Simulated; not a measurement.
**Bi: 7 runs along one coordinate**

System: Bi (4 atoms in the cell).
Method: Kohn-Sham DFT of a periodic cell, PBEsol, all-electron LAPW, scalar-relativistic, no spin polarisation.

The 7 runs differ only in the geometry, by an even scaling of the cell at fixed fractional positions. The structure derives from a Materials Project entry.

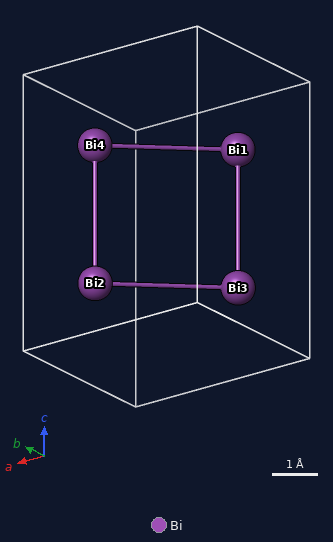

Figure 1. The structure of run 4 (ball-and-stick view of the cell of the calculation, seen at an oblique angle; atoms are numbered from 1 in the order of the input). An atom can appear more than once, as a periodic image.

**Input of run 4**
```yaml
crystal:
  lattice:
    - [4.6584121839, 0.0, 0.0]
    - [0.0, 4.52638858, 0.0]
    - [-0.3459734563, 0.0, 6.5119480672]
  atoms:
    - { symbol: Bi, position: [0.25137492, 0.25, 0.74873338] }
    - { symbol: Bi, position: [0.74862508, 0.75, 0.25126662] }
    - { symbol: Bi, position: [0.24988769, 0.25, 0.24888033] }
    - { symbol: Bi, position: [0.75011231, 0.75, 0.75111967] }
kpoints:
  mp_grid: { grid: [6, 6, 4] }
scf:
  occupations: { method: fermi_dirac, width: 0.05 }
hamiltonian:
  xc: pbesol
  pseudopotentials: { kind: all_electron, lapw: { basis_error: 0.001 } }
output:
  forces: true
  stress: true
  eigenvalues: true
```

Command:
```bash
dft run input.yaml --threads 2 --pin off --max-ram 8192MiB --backend cpu --events-out ev --progress --plain --runs-dir out
```

Lattice vectors (Å) and fractional positions of run 4:
```
   4.658412    0.000000    0.000000
   0.000000    4.526389    0.000000
  -0.345973    0.000000    6.511948
Bi  0.251375  0.250000  0.748733
Bi  0.748625  0.750000  0.251267
Bi  0.249888  0.250000  0.248880
Bi  0.750112  0.750000  0.751120
```

Run 3 differs from it as follows:
```diff
-    - [4.6584121839, 0.0, 0.0]
-    - [0.0, 4.52638858, 0.0]
-    - [-0.3459734563, 0.0, 6.5119480672]
+    - [4.6271467306, 0.0, 0.0]
+    - [0.0, 4.4960092178, 0.0]
+    - [-0.3436514168, 0.0, 6.4682424009]
```

**Results, with one run withheld**

```csv
run,volume per atom (Å³),"free energy per atom, from the lowest run given (meV)",pressure (GPa)
1,32.268,5.94,2.03
2,32.954,0.00,0.77
3,33.641,?,?
4,34.327,2.84,−1.35
5,35.014,10.56,−2.24
6,35.700,21.88,−3.03
7,36.387,36.39,−3.73
```

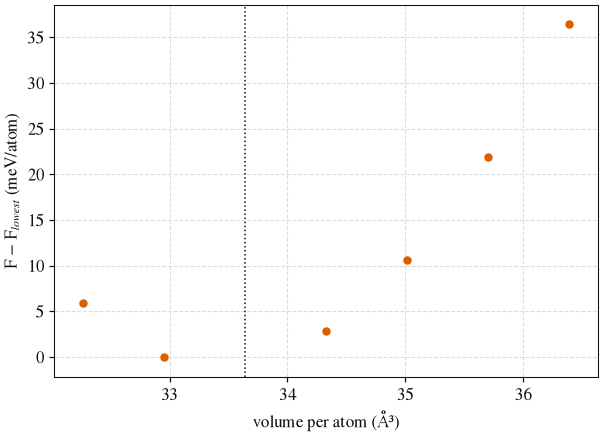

Figure 2. Free energy per atom of the runs given; the dotted line marks run 3.

Estimate the energy of run 3 from the others.

A cubic polynomial in V^(−2/3) (the Birch–Murnaghan form), fitted to the 6 runs given, misses them by at most 0.01 meV per atom. With x = V^(−2/3) − 0.09456 Å⁻², it reads F = 3.3901 − 4890.5 x + 1.3237e+06 x² + 4.8589e+06 x³ (meV per atom). At run 3 it gives −0.85 meV per atom, and the run itself gives −0.85. The slope of the fit gives a pressure −dF/dV of −0.35 GPa there, and the run prints −0.35 GPa. The fit has its minimum at 33.416 Å³ per atom, where V d²F/dV² gives 53.5 GPa. Cell shape and fractional positions are held, so this is the stiffness under even scaling; the relaxed bulk modulus wasn't computed.

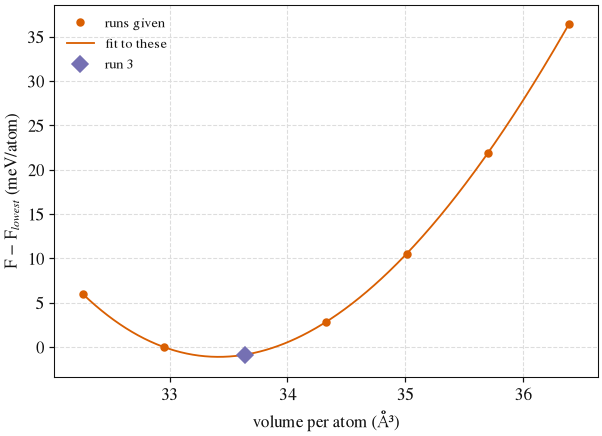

Figure 3. The fit and the withheld run.

**Output, shortened to warnings, some set-up lines, iterations and results (run 3)**
```
Basis set: ecut = 188.50255906388907 eV, 787 PW (Γ), exchange–correlation at level 2
Symmetry: 4 space group operations
k-points: 56 of 144
Initial density: superposition of atomic densities (chi_scale 0.1, normalization cell)
[...]
SCF iter   1: F=—  HF=-2342205.721726 eV  |F-HF|=—  |Δ(HF+E_count)|=         —  Δρ=6.59e-3  dr2=3.79e-2  ethr=2.55e-5  ⟨swp⟩=3.3  Hψ=31560  notcnv=0
SCF iter   2: F=—  HF=-2342205.717109 eV  |F-HF|=—  |Δ(HF+E_count)|=   4.62e-3  Δρ=1.21e-3  dr2=8.45e-4  ethr=5.70e-7  ⟨swp⟩=2.0  Hψ=24843  notcnv=0
SCF iter   3: F=—  HF=-2342205.709894 eV  |F-HF|=—  |Δ(HF+E_count)|=   7.21e-3  Δρ=4.68e-4  dr2=1.55e-4  ethr=5.70e-7  ⟨swp⟩=3.0  Hψ=15679  notcnv=0
SCF iter   4: F=—  HF=-2342205.706971 eV  |F-HF|=—  |Δ(HF+E_count)|=   2.92e-3  Δρ=1.46e-4  dr2=1.66e-5  ethr=1.05e-7  ⟨swp⟩=2.0  Hψ=14655  notcnv=0
SCF iter   5: F=—  HF=-2342205.706709 eV  |F-HF|=—  |Δ(HF+E_count)|=   2.62e-4  Δρ=4.71e-5  dr2=1.69e-6  ethr=1.12e-8  ⟨swp⟩=3.0  Hψ=15003  notcnv=0
SCF iter   6: F=—  HF=-2342205.706700 eV  |F-HF|=—  |Δ(HF+E_count)|=   9.63e-6  Δρ=6.39e-6  dr2=4.17e-8  ethr=1.14e-9  ⟨swp⟩=3.0  Hψ=15024  notcnv=0
SCF iter   7: F=-2342205.706699 eV  HF=-2342205.706699 eV  |F-HF|=4.66e-9  |Δ(HF+E_count)|=   8.15e-8  Δρ=1.02e-6  dr2=4.42e-9  ethr=2.82e-11  ⟨swp⟩=3.0  Hψ=15164  notcnv=0
SCF 1 converged in 7 iterations: F = -2342205.706699 eV  dr2 = 4.42e-9
SCF converged after 7 iterations
Free energy (F): -2342205.706699 eV
Harris-Foulkes:  -2342205.706699 eV  (|F-HF|=4.66e-9)
Internal energy: -2342205.683108 eV  (E = F + TS)
E sigma→0 (E₀):  -2342205.694904 eV
Entropy (-TS):   -0.023591 eV (-5.898 meV/atom)
Fermi energy:    14.021890 eV
--- Per-component energies (eV) ---
  E_band       = -10662.939714
  E_kinetic    = 2711151.832533
  E_xc         = -42598.849064
  E_electrostatic = -5010758.666577  (all electrons and nuclei)
  E_smearing   = -0.023591  (= −TS)
  E_closure    = 0.000000  (closes the sum)
  E_atoms      = -2342188.726400  (free atoms, spherical and without spin; not in F)
  Σ components = -2342205.706699   (vs F -2342205.706699, Δ=0.00e0)
  Basis errors (estimates in eV, not in F): energy 3.2e-4 per atom: plane waves 3.2e-4 (1.7e-4 summed), levels above the bands 1.6e-76, relativity 1.7e-8, radial functions 6.1e-6, core shells 7.1e-9; eigenvalues (radial functions only) 1.5e-6; not estimated: angular momenta, meshes, grids; target …
--- Forces (eV/Å), atoms counted from 1 ---
  atom   1  Bi    -0.00327369     0.00000000     0.00008037
  atom   2  Bi     0.00327369    -0.00000000    -0.00008037
  atom   3  Bi    -0.00350955     0.00000000     0.00129785
  atom   4  Bi     0.00350955    -0.00000000    -0.00129785
  max |Σ_I F_I| component: 2.17e-19 eV/Å
--- Stress (GPa, compression-positive) ---
       -1.099453      -0.000000       0.243179
       -0.000000      -0.487858       0.000000
        0.243179       0.000000       0.538672
  P = ⅓ Tr σ = -0.3495 GPa (-3.495 kbar)
```

Notes: Spin–orbit coupling is left out, which matters for Bi.

Timing: 7 timed runs behind this (PBEsol single point; inputs of 4 atoms) needed 30 to 34 s of wall time each (median 31 s), on 2 threads of Intel Xeon Platinum 8488C (Sapphire Rapids). The hosts were shared, so the times are rough. The program was a development build.
